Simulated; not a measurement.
## Where V_B-H puts its levels in the gap of BP (F-43m)

Aim: at which Fermi levels does V_B-H in BP (F-43m) change its charge? The model is a cell of 54 host atoms with 1 B taken out and 1 H put in.

Main program and level: unnamed code; place-levels on r2SCAN runs: charge-transition levels and formation energies with image-charge correction and potential alignment at the atomic sites; PAW set soft_1.

In doubt: warnings of the run leave room for a lower electronic state (in some of the runs), so energies may not be the lowest and differences between runs may mislead.

### 1. Starting point

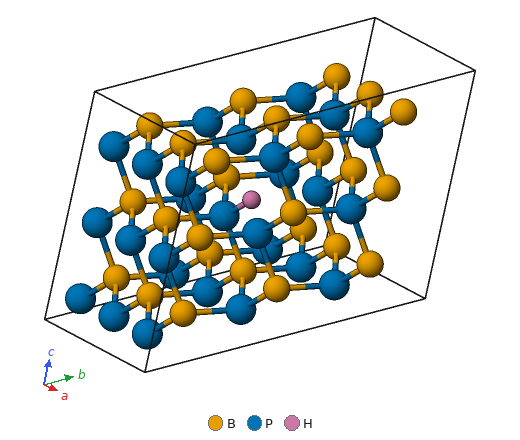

Start, viewed slightly off an axis; boron orange, phosphorus blue, hydrogen pink.

The cell holds 54 atoms: 26 B, 27 P and 1 H. Its edges and angles: a = 9.623 Å, b = 9.623 Å, c = 9.623 Å, α = 60.0°, β = 60.0°, γ = 60.0°. It derives from BP (space group F-43m). Nearest the centre at fractional (0.667, 0.333, 0.667): H54 at 0.46 Å, P22 at 1.96 Å, P24 at 1.96 Å, P40 at 1.96 Å, P28 at 1.96 Å, B29 at 3.21 Å, B41 at 3.21 Å, B35 at 3.21 Å.

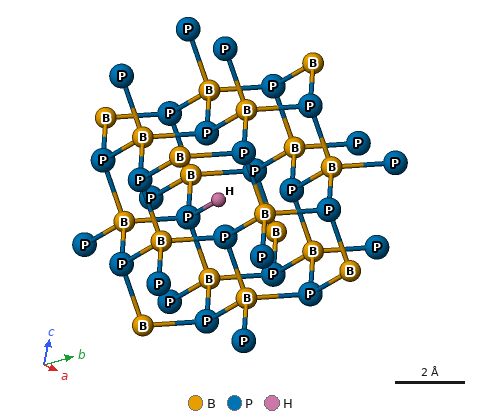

The atoms within 5 Å of the centre.

Screening for the image-charge correction: ε∞ = 9.31, ε0 = 9.42, computed on the host (DFPT, PBEsol, on the r2SCAN cell), and a cell off the functional's own equilibrium shifts the ionic part.

The cell's shortest repeat is 9.6 Å.

### 2. Charge states

A transition level is the Fermi level at which two charge states cost the same, so each charge needs its own total energy, at its own relaxed structure.

Each atom starts 0.05 Å or so off its site in a random direction: a symmetric start keeps its symmetry, and would miss off-centre moves and Jahn–Teller distortions. Forces are taken on a 2×2×2 shifted mesh. The cell holds 2 electrons more than the neutral one, with a uniform background that keeps it neutral on the whole.

The sampling was tested on the host first: at the k-points planned (1x1x1 shifted 0.25 0.25 0.25) its energy lies 0.152 eV an atom from the dense-mesh value, so the final energies take a denser sampling.

One state's input; the others differ in charge, spin, start and seed, and in occupations where the table says so.

File qm2.relax/input.yaml:

```yaml
crystal:
  lattice:
    - [0.0, 6.80455623, 6.80455623]
    - [6.80455623, 0.0, 6.80455623]
    - [6.80455623, 6.80455623, 0.0]
  atoms:
    - { symbol: B, position: [0.0, 0.0, 0.0] }
    - { symbol: P, position: [0.25, 0.25, 0.25] }
[... 2 atom lines left out ...]
    - { symbol: B, position: [0.0, 0.0, 0.66666667] }
    - { symbol: P, position: [0.25, 0.25, 0.91666667] }
[... 2 atom lines left out ...]
    - { symbol: B, position: [0.0, 0.33333333, 0.33333333] }
    - { symbol: P, position: [0.25, 0.58333333, 0.58333333] }
    - { symbol: B, position: [0.0, 0.33333333, 0.66666667] }
[... 10 atom lines left out ...]
    - { symbol: P, position: [0.58333333, 0.25, 0.58333333] }
[... 1 atom line left out ...]
    - { symbol: P, position: [0.58333333, 0.25, 0.91666667] }
    - { symbol: B, position: [0.33333333, 0.33333333, 0.0] }
    - { symbol: P, position: [0.58333333, 0.58333333, 0.25] }
[... 1 atom line left out ...]
    - { symbol: P, position: [0.58333333, 0.58333333, 0.58333333] }
    - { symbol: B, position: [0.33333333, 0.33333333, 0.66666667] }
[... 5 atom lines left out ...]
    - { symbol: B, position: [0.33333333, 0.66666667, 0.66666667] }
[... 1 atom line left out ...]
    - { symbol: B, position: [0.66666667, 0.0, 0.0] }
[... 2 atom lines left out ...]
    - { symbol: P, position: [0.91666667, 0.25, 0.58333333] }
    - { symbol: B, position: [0.66666667, 0.0, 0.66666667] }
[... 1 atom line left out ...]
    - { symbol: B, position: [0.66666667, 0.33333333, 0.0] }
[... 1 atom line left out ...]
    - { symbol: B, position: [0.66666667, 0.33333333, 0.33333333] }
[... 4 atom lines left out ...]
    - { symbol: B, position: [0.66666667, 0.66666667, 0.33333333] }
[... 1 atom line left out ...]
    - { symbol: B, position: [0.66666667, 0.66666667, 0.66666667] }
[... 1 atom line left out ...]
    - { symbol: H, position: [0.647028, 0.313695, 0.647028] }
  host:
    repeats: [3, 3, 3]
    atoms:
      - { symbol: B, position: [0.0, 0.0, 0.0] }
      - { symbol: P, position: [0.75, 0.75, 0.75] }
total_charge: -2
basis:
  ecutwfc: 500
  xc_grid: 2
hamiltonian:
  xc: r2scan
  pseudopotentials: { kind: paw, paw: { folder: soft_1 } }
kpoints:
  mp_grid: { grid: [2, 2, 2], shift: [0.5, 0.5, 0.5] }
scf:
  occupations: { method: fixed }
  max_iter: 60
output:
  forces: true
  charged_corrections:
    epsilon: 9.31
    static_epsilon: 9.42
    defect_position: [0.666667, 0.333333, 0.666667]
relax:
  f_tol: 0.02
  max_steps: 80
  random_displacement: { amplitude: 0.05, seed: 2651 }
checkpoint:
  write: "../qm2.relax.run"
  compress: false
  write_wavefunctions: true
  write_every: 100000
```

Run with:

```bash
$ dft run input.yaml --threads 4 --pin off --max-ram 7536MiB --backend cpu --events-out ev --progress --plain --runs-dir out
```

The run of this state that the levels use, under r2SCAN:

File qm2.point/input.yaml:

```yaml
crystal:
  checkpoint: "../qm2.relax.run"
  host: checkpoint
total_charge: -2
basis:
  ecutwfc: 500
  xc_grid: 2
hamiltonian:
  xc: r2scan
  pseudopotentials: { kind: paw, paw: { folder: soft_1 } }
kpoints:
  mp_grid: { grid: [2, 2, 2], shift: [0.5, 0.5, 0.5] }
scf:
  occupations: { method: fixed }
  max_iter: 60
output:
  forces: true
  eigenvalues: true
  charged_corrections:
    epsilon: 9.31
    static_epsilon: 9.42
    defect_position: [0.666667, 0.333333, 0.666667]
  eigenstates: { localisation: true }
  populations: true
checkpoint:
  read: "../qm2.relax.run"
  write: "../qm2.point.run"
  compress: false
  write_wavefunctions: false
  write_every: 100000
```

Relaxations under r2SCAN at a 2×2×2 shifted mesh; times on 4 threads of Arm Neoverse V1, shared host:

```csv
charge,moment (μB),occupations,outcome,steps,largest displacement against the far atoms (Å),time
−2,0,fixed,converged,10,0.68,3.6 min
−2,2,fixed,converged,11,0.25,12 min
−1,1,fixed,converged,8,0.26,9.8 min
0,0,fixed,converged,24,0.27,12 min
0,2,fixed,converged,6,0.27,6.9 min
+1,1,fixed,converged,8,0.27,8.8 min
```

Single points under r2SCAN at a 2×2×2 shifted mesh; times on 4 threads of Arm Neoverse V1, shared host:

```csv
charge,moment (μB),occupations,outcome,time
−2,0,fixed,converged,24 s
−2,2,fixed,converged,56 s
−1,1,fixed,converged,56 s
0,0,fixed,converged,28 s
0,2,fixed,converged,63 s
+1,1,fixed,converged,56 s
```

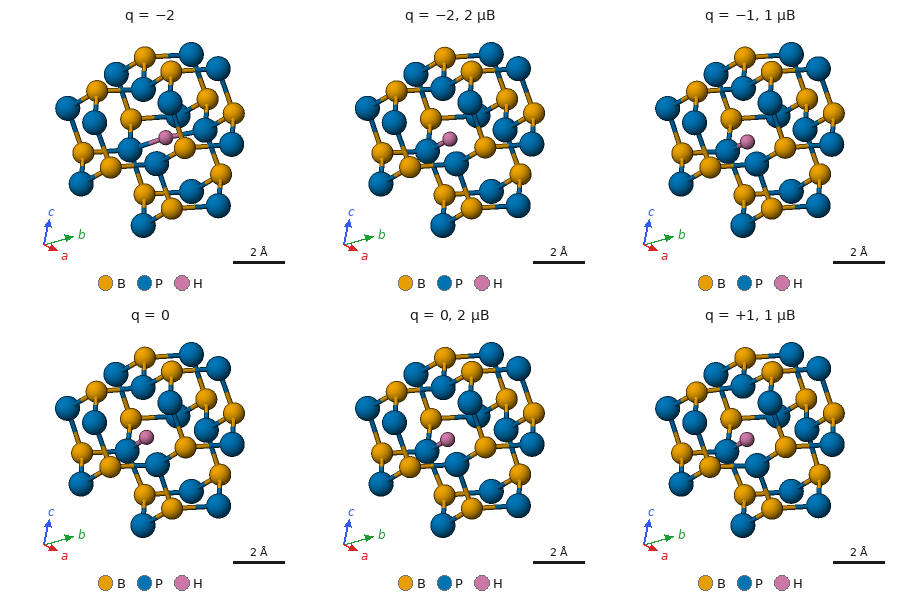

The structures near the centre after relaxation with r2SCAN, by charge.

Distances (Å) from the ideal centre to the nearest atoms after relaxation with r2SCAN:

```csv
charge,moment (μB),1.,2.,3.,4.,5.,6.
−2,0,H 0.79,P 1.93,P 1.93,P 1.94,P 1.96,B 3.19
−2,2,H 0.69,P 1.97,P 1.97,P 1.97,P 2.10,B 3.19
−1,1,H 0.70,P 1.97,P 1.97,P 1.97,P 2.09,B 3.18
0,0,H 0.71,P 2.01,P 2.02,P 2.02,P 2.10,B 3.17
0,2,H 0.72,P 2.00,P 2.01,P 2.02,P 2.13,B 3.19
+1,1,H 0.72,P 2.04,P 2.07,P 2.07,P 2.13,B 3.18
```

### 3. Placing the levels, r2SCAN

A charged cell interacts with its images and the background, and its potential has another zero than the host's. place-levels removes the first by a point-charge model, screened by the static dielectric constant since the ions have relaxed around the charge, and the second by comparing potentials at atoms far from the defect.

The host is a run of the defect-free crystal in the same cutoffs, grids and k-points, so that basis and sampling errors cancel in part in the differences. The host is run in a cell of 2 atoms on a matching mesh. Its band edges are searched through the zone by a band path, so the gap is smaller than, or equal to, that on the mesh. Chemical potentials are energies per atom of B (alpha-rhombohedral (B12)) and H (H2 molecule), run with the same functional and cutoff.

File levels.point.yaml:

```yaml
host:
  run: host.point.run
states: [qm2.point.run, qm2_M2.point.run, qm1_M1.point.run, q0.point.run, q0_M2.point.run, qp1_M1.point.run]
geometry_from:
  qm2.point.run: qm2.relax.run
  qm2_M2.point.run: qm2_M2.relax.run
  qm1_M1.point.run: qm1_M1.relax.run
  q0.point.run: q0.relax.run
  q0_M2.point.run: q0_M2.relax.run
  qp1_M1.point.run: qp1_M1.relax.run
  host.point.run: host.relax.run
chemical_potentials:
  B:
    energy: -156.554104
    dataset: <sha256 of the dataset>
  H:
    energy: -15.945394
    dataset: "<sha256 of the dataset>"
epsilon: 9.31
static_epsilon: 9.42
vertical:
  - { from: qm2.point.run, to: qm2.point_neutral.run }
  - { from: qm2_M2.point.run, to: qm2_M2.point_neutral.run }
  - { from: qm1_M1.point.run, to: qm1_M1.point_neutral.run }
  - { from: qp1_M1.point.run, to: qp1_M1.point_neutral.run }
```

Run with:

```bash
$ dft place-levels levels.point.yaml -- --threads 4 --pin off --max-ram 7536MiB
```

Numbers of over 12 decimals in the logs are rounded to 6 here.

What it wrote:

```text
[... repeated set-up lines and file paths are left out, and long positions are rounded to six places ...]
(+1/0) 0.062 eV beneath the valence edge (-0.158 eV without the band-filling correction), in the valence band
(0/-1) 0.777 eV above the valence edge, 0.630 eV under the conduction edge
(-1/-2) 1.448 eV above the valence edge, in the conduction band
formation energy of charge +1: +3.753 eV with the Fermi level at the valence edge
formation energy of charge 0: +3.691 eV with the Fermi level at the valence edge
formation energy of charge -1: +4.467 eV with the Fermi level at the valence edge
formation energy of charge -2: +5.916 eV with the Fermi level at the valence edge
vertical -2 to 0: no energy, since no alignment is typed
  the change from vertical[0].from (qm2.point.run) to vertical[0].to (qm2.point_neutral.run): by its potential at epsilon 9.31 it stands at 0.645 0.278 0.645, with an rms radius of about 2.6 Å (1.7 1.1 1.7 Å across the planes of the cell's vectors); [...]
vertical -2 to 0: no energy, since no alignment is typed
[...]
of vertical[0].from (qm2.point.run): it parts from the run at its places by a charge that spreads by about 1.7 Å along one vector (1.4 Å or more is wide), by its potential at epsilon 9.31, taken for that of held ions (one typed too small widens it), where [...]
  of vertical[0].to (qm2.point_neutral.run): band_overlap_at_count
  of vertical[1].from (qm2_M2.point.run): its moments are held at its close (magnetization.spin_locking), by a field of 0.445 eV a Bohr magneton, and its energy and levels are of the state that this holds: a run that lets them go can end lower; [...]
  of vertical[1].to (qm2_M2.point_neutral.run): band_overlap_at_count
  of vertical[2].from (qm1_M1.point.run): band_overlap_at_count; stability_check_not_made; of the run under geometry_from: band_overlap_at_count; [...]
  of vertical[2].to (qm1_M1.point_neutral.run): band_overlap_at_count
  of vertical[3].from (qp1_M1.point.run): band_overlap_at_count; stability_check_not_made; of the run under geometry_from: band_overlap_at_count; [...]
  of vertical[3].to (qp1_M1.point_neutral.run): band_overlap_at_count; minimisation_begun; unresolved_pair_at_count
```

Elapsed: 0.62 s, on 4 threads of Arm Neoverse V1, shared host.

Levels between the charges placed, in eV above the valence top:

```csv
,gap (eV),(+1/0),(0/−1),(−1/−2)
r2SCAN,1.41,-0.06,0.78,1.45
```

Corrections by state:

```csv
charge,moment (μB),image terms and alignment (eV),band filling (eV),ε used,"over the lowest of its charge, as the program ranks them, band filling apart (eV)"
+1,1.0,-0.015,-0.096,9.42,0.000
0,0.0,0.000,-,-,0.000
−1,1.0,0.391,-,9.42,0.000
−2,0.0,1.191,-,9.42,0.000
0,2.0,0.000,-,-,0.287
−2,2.0,1.118,-,9.42,0.849
```

The charged structures listed were also run neutral, and place-levels reads from each pair, by the potential or the spins, how wide the charge is by which they differ; that can be the carrier of either run.

```csv
charge,rms radius (Å),spread where it is widest against the cell (Å),wide from (Å),reading
+1,2.6,1.62,1.36,wide
−1,2.8,1.66,1.36,wide
−2,2.6,1.68,1.36,wide
```

The neutral runs of these pairs need not share the spin of the lowest neutral state, and very wide values only mean spread over the cell.

From the program's caveats on the states, each cut to its opening words:

- charge +1 (1 μB): it parts from the run at its places by a charge that spreads by about 1.6 Å along one vector (1.4 Å or more is wide), by its potential at epsilon 9.31, taken [...]
- charge +1 (1 μB): a band-filling correction moves a carrier to the host's band edge, which changes its energy by -0.096 eV
- charge +1 (1 μB): its alignment with the host at atomic sites is doubtful: the mean over the far sites moves by -0.1449 eV from their farther parts to their nearer, more than [...]
- charge +1 (1 μB), 0, −1 (1 μB), −2 (2 μB): filled levels lie above empty ones at the fixed electron count
- charge +1 (1 μB), −1 (1 μB), 0 (2 μB), −2 (2 μB): flagged: stability check not made
- charge −1 (1 μB), −2: it parts from the run at its places by a charge that spreads by about 1.7 Å along one vector (1.4 Å or more is wide), by its potential at epsilon 9.31, taken [...]
- charge −1 (1 μB): its alignment with the host at atomic sites is doubtful: the mean over the far sites moves by +0.0989 eV from their farther parts to their nearer, more than [...]
- charge −2: its alignment with the host at atomic sites is doubtful: the mean over the far sites moves by +0.2070 eV from their farther parts to their nearer, more than [...]
- charge 0 (2 μB): its moments are held at its close (magnetization.spin_locking), by a field of 0.050 eV a Bohr magneton, and its energy and levels are of the state that this [...]
- charge −2 (2 μB): it parts from the run at its places by a charge that spreads by about 2.2 Å along one vector (1.4 Å or more is wide), by its potential at epsilon 9.31, taken [...]
- charge −2 (2 μB): its alignment with the host at atomic sites is doubtful: the mean over the far sites moves by +0.0501 eV from their farther parts to their nearer, more than [...]
- charge −2 (2 μB): its moments are held at its close (magnetization.spin_locking), by a field of 0.445 eV a Bohr magneton, and its energy and levels are of the state that this [...]

The host's formation energy from the elements is -0.484 eV per atom; it sets how far the chemical potentials can move.

Limit set by the element alone; other compounds of these elements are not counted. Chemical potentials from the elements' reference states: B 0.00 eV, P -0.97 eV, H 0.00 eV. Formation energies (B-rich), with the Fermi level at the valence top and at the conduction bottom (gap 1.41 eV):

```csv
charge,at valence top (eV),at conduction bottom (eV),correction included (eV)
+1,3.75,5.16,-0.11
0,3.69,3.69,0.00
−1,4.47,3.06,0.39
−2,5.92,3.10,1.19
```

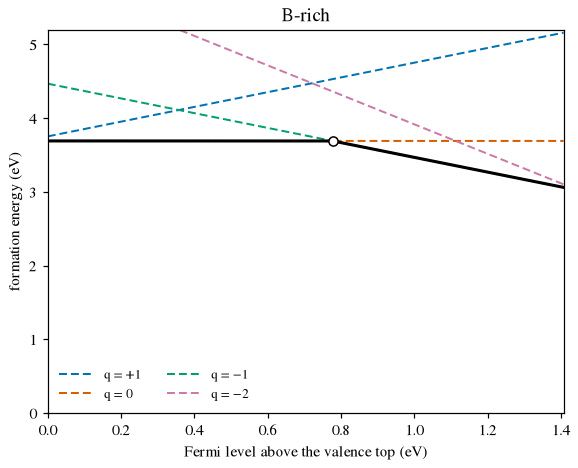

Formation energy against Fermi level; the thick line follows the lowest charge state and circles mark the transition levels.

Limit set by the element alone; other compounds of these elements are not counted. Chemical potentials from the elements' reference states: P 0.00 eV, B -0.97 eV, H 0.00 eV. Formation energy by charge state (P-rich; gap 1.41 eV):

```csv
charge,at valence top (eV),at conduction bottom (eV),correction included (eV)
+1,2.78,4.19,-0.11
0,2.72,2.72,0.00
−1,3.50,2.09,0.39
−2,4.95,2.13,1.19
```

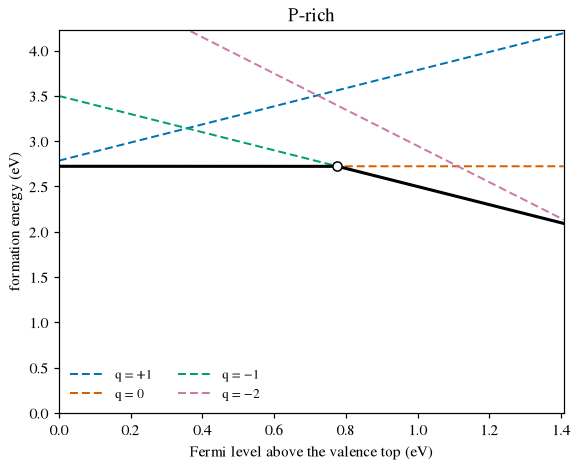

Formation energy against Fermi level; the thick line follows the lowest charge state and circles mark the transition levels.

The charge transition levels (eV, zero at the valence-band top of the host):

```csv
,conduction bottom,valence top
V_B-H,1.41,0.00
```

```csv
,level,energy (eV)
V_B-H,(+1/0),-0.06
V_B-H,(0/−1),0.78
V_B-H,(−1/−2),1.45
```

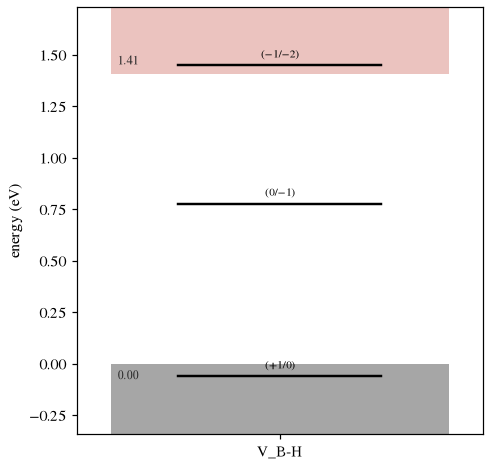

Charge transition levels. Shaded: valence and conduction bands.

### 4. Outcome

| Item | Value |
| --- | --- |
| gap of the host | 1.41 eV (r2SCAN) |
| level (plus 1/0) | 0.06 eV below the valence top (-0.16 eV above the valence top without the band-filling term) |
| level (0/minus 1) | 0.78 eV above the valence top |
| level (minus 1/minus 2) | 1.45 eV above the valence top, past the conduction bottom |
| lowest of the charges placed, just above the valence top (0.02 eV) | 0 |
| lowest of the charges placed, just below the conduction bottom (0.02 eV) | −1 |
| lowest formation energy at mid-gap of the charges run, B-rich | 3.69 eV |
| lowest formation energy at mid-gap of the charges run, P-rich | 2.72 eV |

Of the charges placed (−2, −1, 0 and +1), the lowest changes at 0.78 eV (0/−1) above the valence top, in a gap of 1.41 eV. (−1/−2) lies 0.04 eV from a band edge, less than the doubt on such levels. States placed: +1 at 1 μB; 0 at 0 μB and 2 μB; −1 at 1 μB; −2 at 0 μB and 2 μB. Other spin states or structures, where not listed, weren't placed. The program finds carriers beyond a band edge of the host and adds a band-filling term at charge +1 (-0.10 eV); steps to such a charge show no bound level, and a defect level inside a band would be read the same way. H is taken at its element; compounds, which aren't counted here, bound the chemical potentials and would shift these formation energies. The program doubts the alignment of potentials for at least one state, a sign that the cell is small. Keep in mind: r2SCAN makes the gap too small and tends to spread out bound carriers.

[Logs are printed without paths, hosts, clocks, repeated set-up lines and the standing remarks that a program may print on its own settings, such as how far it seeks lower states.]

[Hosts, paths, dates, database ids (printed as entryN), source tags and the programs' standing remarks are cut or masked in the printed files.]

[Where a table of states has a column of steps, it counts the stored structures, which are thinned; the runs took as many ionic steps or more.]

[A defect's name tells the site on which it was built; relaxed atoms can leave that site.]

[For some hosts the program warned that the k-mesh of the response run may be too coarse for force constants and the static dielectric constant; such warnings are not shown here.]
